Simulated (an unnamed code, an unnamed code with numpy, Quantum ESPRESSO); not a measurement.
# Quantum ESPRESSO and the unnamed code on the carriers of TlCl, part 4 of 4

How far can the band-edge numbers of TlCl be trusted? Compute them twice, with different programs.

Quantum ESPRESSO 7.5 and the unnamed code; DFT LDA, scalar-relativistic, plane waves, PseudoDojo norm-conserving pseudopotentials.

So far, mean eps_0 (ions relaxed, fixed cell): step 8 (modes, infrared intensities and the static constant …) 17.5.

### Step 10. Effective masses, the unnamed code

input.yaml reads:

```yaml
crystal:
  lattice:
    - [0.0, 3.09690561, 3.09690561]
    - [3.09690561, 0.0, 3.09690561]
    - [3.09690561, 3.09690561, 0.0]
  atoms:
    - { symbol: Tl, position: [0.0, 0.0, 0.0] }
    - { symbol: Cl, position: [0.5, 0.5, 0.5] }
kpoints:
  mp_grid: { grid: [8, 8, 8] }
hamiltonian:
  xc: lda
  pseudopotentials: { kind: nc, accuracy: standard }
scf:
  occupations: { method: gaussian, width: 0.01 }
  n_extra_bands: 8
output:
  eigenvalues: true
  eigenstates:
    kpoints:
      - [0.0, 0.0, -0.5]
      - [0.0, 0.003943103, -0.496056897]
      - [0.003943103, 0.0, -0.496056897]
      - [0.003943103, 0.003943103, -0.5]
      - [0.002788195, 0.002788195, -0.494423611]
      - [-0.002788195, 0.002788195, -0.5]
      - [0.002788195, 0.005576389, -0.497211805]
      - [-0.002788195, 0.0, -0.497211805]
      [... 98 more points cut here ...]
basis:
  ecutwfc: 843.55
checkpoint:
  read: start.run
  write: ck
  compress: false
  write_wavefunctions: false
  write_every: 100000
```

Command:

```
$ dft run input.yaml --threads 4 --pin off --max-ram 9216MiB --backend cpu --events-out ev --progress --plain --runs-dir out
```

Log:

```text
[...]
Crystal: 2 atoms, lattice volume = 59.404 Å³
Basis set: ecut = 843.55 eV, 3287 PW (Γ)
Bands: 18, of which v1, the nominal top of the filled ones, is band 10 counted from 1 (9 counted from 0)
Symmetry: 48 space group operations
[...]
k-points: 29 of 512
[...]
--- Band table (eV; the first three rows and the last of 29) ---
  k-point 0: bands = [... 6 lower, 0.6568, 2.6667, 2.6667, 2.6667, 12.1062, 12.1062, 12.1062, 13.5421, ... 4 higher]
  k-point 1: bands = [... 6 lower, 0.3333, 2.7013, 2.7013, 3.0710, 10.7124, 11.4411, 11.4411, 13.4309, ... 4 higher]
  k-point 2: bands = [... 6 lower, -0.2129, 2.7890, 2.7890, 3.8601, 8.9125, 10.4340, 10.4340, 13.3813, ... 4 higher]
  k-point 28: bands = [... 6 lower, 0.3113, 1.5959, 1.5959, 3.9271, 9.1500, 9.8994, 9.8994, 14.6730, ... 4 higher]
[key lines of the parts left out:]
SCF converged after 2 iterations
Free energy (F): -2099.075057 eV
Fermi energy:    5.986519 eV
```

It took 2.5 s on 4 threads of Arm Neoverse V2, shared host; peak memory 0.39 GiB.

This step gave:

```yaml
gap: 1.73 eV
least_direct_gap_at_the_extrema: 1.73 eV
```

Principal masses from central differences at 0.008 and 0.03 1/Å; none where several bands meet, where no mass tensor could be fitted or where the gap at the point is too small for a parabola. Band extrema:

```tsv
band	point	k1	k2	k3	valleys in the zone	degeneracy	E - E_VBM (eV)	direct gap there (eV)	m1 (m_e)	m2 (m_e)	m3 (m_e)	DOS mass of one valley (m_e)	conductivity mass (m_e)	non-parabolicity (1/eV)
conduction	L	0	0	-0.5	4	1	1.73	1.73	0.227	0.334	0.334	0.294	0.289	-
valence	L	0	0	-0.5	4	1	0	1.73	0.302	0.371	0.371	0.347	0.345	-
```

Cartesian directions of the cell. Directional masses, by row:

```tsv
band	point	branch from the edge	offset from the edge (eV)	m along 100 (m_e)	m along 010 (m_e)	m along 001 (m_e)	m along 110 (m_e)	m along 101 (m_e)	m along 011 (m_e)	m along 111 (m_e)
conduction	L	1	0	0.289	0.289	0.289	0.254	0.333	0.333	0.317
valence	L	1	0	0.345	0.345	0.345	0.322	0.371	0.371	0.362
```

The refined gap is 1.730 eV, within a few meV of the value on the ground-state mesh. Spin–orbit coupling is left out, and with these heavy atoms it can move the edges and change the masses.

### Step 11. Transport from the interpolated bands, the unnamed code

This step: DFT LDA, scalar-relativistic, plane waves, PseudoDojo norm-conserving pseudopotentials (unnamed code with numpy post-processing).

Numbers from this step:

* electron density-of-states mass at 300 K: 0.757 m_e, all valleys; rough where light
* gap used: 1.73 eV

Mean of the diagonal. Seebeck coefficient against n-type doping:

```tsv
n-type doping (cm^-3)	300 K (μV/K)	600 K (μV/K)	900 K (μV/K)
1.0e17	-655	-749	-805
1.0e18	-457	-551	-607
3.0e18	-364	-456	-512
1.0e19	-263	-354	-409
3.0e19	-178	-263	-317
1.0e20	-100	-170	-220
3.0e20	-53.2	-101	-142
1.0e21	-26.6	-53.2	-79.2
```

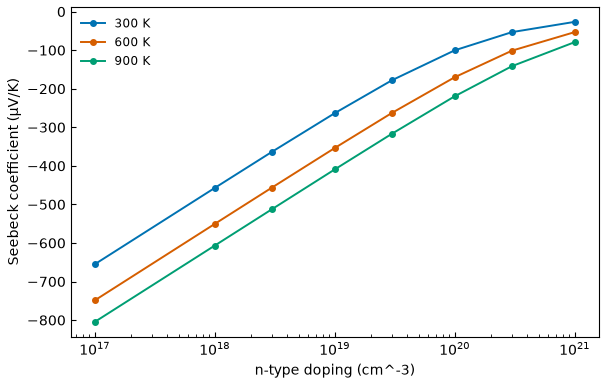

Seebeck coefficient against n-type doping.

Mean of the diagonal. Table of Seebeck coefficient by p-type doping:

```tsv
p-type doping (cm^-3)	300 K (μV/K)	600 K (μV/K)	900 K (μV/K)
1.0e17	679	774	835
1.0e18	481	576	638
3.0e18	387	482	543
1.0e19	286	379	440
3.0e19	198	287	347
1.0e20	116	193	249
3.0e20	64	121	170
1.0e21	34.1	69.8	106
```

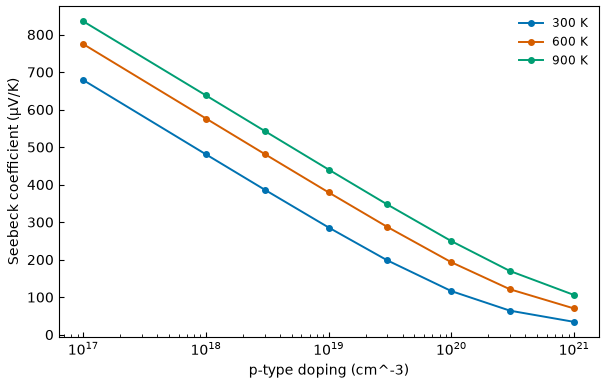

Seebeck coefficient against p-type doping.

Settings: bands on 18×18×18 points, 1247 star functions (5 a point), sums on 108×108×108; no shift of the gap.

The thermal density-of-states mass of electrons, 0.76 mₑ, agrees with 0.74 mₑ from the curvature and the valley count.

### Step 12. Deformation potentials, the unnamed code

Numbers from this step:

* bulk modulus: 29.5 GPa
* conduction volume potential: -0.041 eV, from the electrostatic potential at the nuclei
* valence volume potential: -4.367 eV, from the electrostatic potential at the nuclei
* C11: 66.7 GPa
* C12: 10.9 GPa
* Ξu of the L valleys: 3.937 eV, Herring-Vogt Xi_u of that conduction valley
* volume deformation potential of the gap: 4.326 eV, dE_gap/dlnV
* pressure coefficient of the gap: -146.6 meV/GPa

Central differences at +-0.005; hydro per unit volume strain; trig: xy = yz = xz; mean over a degenerate set; potential at the nuclei: smooth potential under a Gaussian of 0.2 Å, mean over atoms; neither reference gives absolute potentials. Deformation, by row:

```tsv
strain	band	point	kx (Å⁻¹)	ky (Å⁻¹)	kz (Å⁻¹)	dE/d(strain), from the electrostatic potential at the nuclei (eV)	the same from the deepest semicore band (eV)	lowest branch less the mean (eV)	highest branch less the mean (eV)
hydro	conduction	L	-0.507	0.507	-0.507	-0.041	-	-	-
hydro	valence	L	-0.507	0.507	-0.507	-4.367	-	-	-
zz	conduction	L	-0.507	0.507	-0.507	-0.048	-	-	-
zz	valence	L	-0.507	0.507	-0.507	-4.375	-	-	-
trig	conduction	L	-0.507	0.507	-0.507	-2.628	-	-	-
trig	conduction	L	-0.507	-0.507	-0.507	7.871	-	-	-
trig	valence	L	-0.507	0.507	-0.507	-1.437	-	-	-
trig	valence	L	-0.507	-0.507	-0.507	4.304	-	-	-
```

One per cent more volume, by uniform scaling, moves the gap of 1.73 eV by +43 meV.

### Step 13. Zone-centre phonons and dielectric response, the unnamed code

Phonons follow from the second derivative of the energy, found here by linear response.

This step: DFT LDA, scalar-relativistic, plane waves, PseudoDojo norm-conserving pseudopotentials (unnamed code).

input.yaml, the sections that differ from step 10:

```yaml
scf:
  occupations: { method: fixed }
output:
  eigenvalues: true
phonons:
  method: dfpt
  dielectric: true
  rigid_motions: translations
# crystal, kpoints, hamiltonian, basis: as in step 10
# checkpoint: removed
```

Log:

```text
[...]
Crystal: 2 atoms, lattice volume = 59.404 Å³
Basis set: ecut = 843.55 eV, 3287 PW (Γ), exchange–correlation on 90×90×90 points (8 copies of the dense FFT grid, shifted against one another)
Bands: 14, of which v1, the nominal top of the filled ones, is band 10 counted from 1 (9 counted from 0)
Symmetry: 48 space group operations
[...]
optical modes at Γ + LO–TO along q̂ = [1.0000, 0.0000, 0.0000]:
      ω (cm⁻¹)  modes    IR ((D/Å)²/amu)
[...]
optical modes at Γ + LO–TO along q̂ = [0.0000, 1.0000, 0.0000]:
      ω (cm⁻¹)  modes    IR ((D/Å)²/amu)
         90.64      2             5.6124
        166.67      1             2.8062
  optical modes at Γ + LO–TO along q̂ = [0.0000, 0.0000, 1.0000]:
      ω (cm⁻¹)  modes    IR ((D/Å)²/amu)
         90.64      2             5.6124
        166.67      1             2.8062
[key lines of the parts left out:]
SCF converged after 9 iterations
Free energy (F): -2099.075057 eV
Fermi energy:    5.121508 eV
```

It took 20 s on 4 threads; peak memory 0.75 GiB.

This step gave:

```
VBM k         : 0, 0, -0.5
CBM k         : 0, 0, -0.5
Γ frequencies : 0, 0, 0, 90.64, 90.64, 90.64 cm⁻¹ (negative: imaginary), no LO-TO term
point group   : m-3m
```

ε∞:

```
5.15 0.00 0.00
0.00 5.15 0.00
0.00 0.00 5.15
```

ε₀ (ions relaxed, fixed cell):

```
17.41  0.00  0.00
 0.00 17.41  0.00
 0.00  0.00 17.41
```

Born charge (rows field, columns displacement) (e), principal values of the symmetric part by kind of site:

```tsv
atom	atoms with these values	low	middle	high	mean
Tl1	1	1.92	1.92	1.92	1.92
Cl2	1	-1.92	-1.92	-1.92	-1.92
```

In full for Tl1:

```
1.92 0.00 0.00
0.00 1.92 0.00
0.00 0.00 1.92
```

The ions raise the dielectric constant from 5.15 to 17.4, as means over the axes. At Γ itself the modes leave out the LO-TO term; with it the longitudinal polar modes lie above their transverse partners.

### Step 14. Outcome

| Item | Value |
| --- | --- |
| gap | 1.73 (Quantum ESPRESSO), 1.73 (unnamed code) eV |
| electron conductivity mass | 0.289 (Quantum ESPRESSO), 0.289 (unnamed code) mₑ |
| Seebeck, n-type 1e19 cm⁻³, 300 K | -263 (Quantum ESPRESSO), -263 (unnamed code) µV/K |
| Seebeck, p-type 1e19 cm⁻³, 300 K | 286 (Quantum ESPRESSO), 286 (unnamed code) µV/K |
| volume deformation potential of the gap | 4.33 (Quantum ESPRESSO), 4.33 (unnamed code) eV |
| pressure coefficient of the gap | -146 (Quantum ESPRESSO), -147 (unnamed code) meV/GPa |
| bulk modulus | 29.6 (Quantum ESPRESSO), 29.5 (unnamed code) GPa |
| C44 | 2.8 (Quantum ESPRESSO), 2.8 (unnamed code) GPa |
| ε∞ | 5.28 (Quantum ESPRESSO), 5.15 (unnamed code) |
| static dielectric constant | 17.5 (Quantum ESPRESSO), 17.4 (unnamed code) |

The gaps differ by 0 meV. Among the quantities of the table that exceed 0.2 in their units, and the masses, the largest relative difference is in the ε∞ (2.5 %), and the median over these 10 is 0.0 %. Both programs use PseudoDojo norm-conserving potentials at the same cutoff, so what differs comes mostly from numerical settings: meshes, grids and thresholds, strain sizes, and the steps for the masses, which are longer in Quantum ESPRESSO away from Γ. The dielectric responses stand on different k-meshes in the two programs, which bears on ε∞ and the Born charges. Potentials of a single edge depend on each program's reference level, so only differences of edges are ranked here. The runs shown took CPU time: 1.7 min in the unnamed code, on shared hosts. The structure was relaxed in Quantum ESPRESSO beforehand. The strained runs behind the potentials are not shown. Semilocal functionals usually give gaps that are too small, and light masses that are too light along with them. Spin–orbit coupling is left out, which can shift and split bands of the heavier elements.

[Launcher and loader lines and one remark on files are left out of these logs.]

[Logs are printed without paths, hosts, clocks, repeated set-up lines and the standing remarks that a program may print on its own settings, such as how far it seeks lower states.]

[Hosts, paths, dates, database ids (printed as entryN), source tags and the programs' standing remarks are cut or masked in the printed files.]
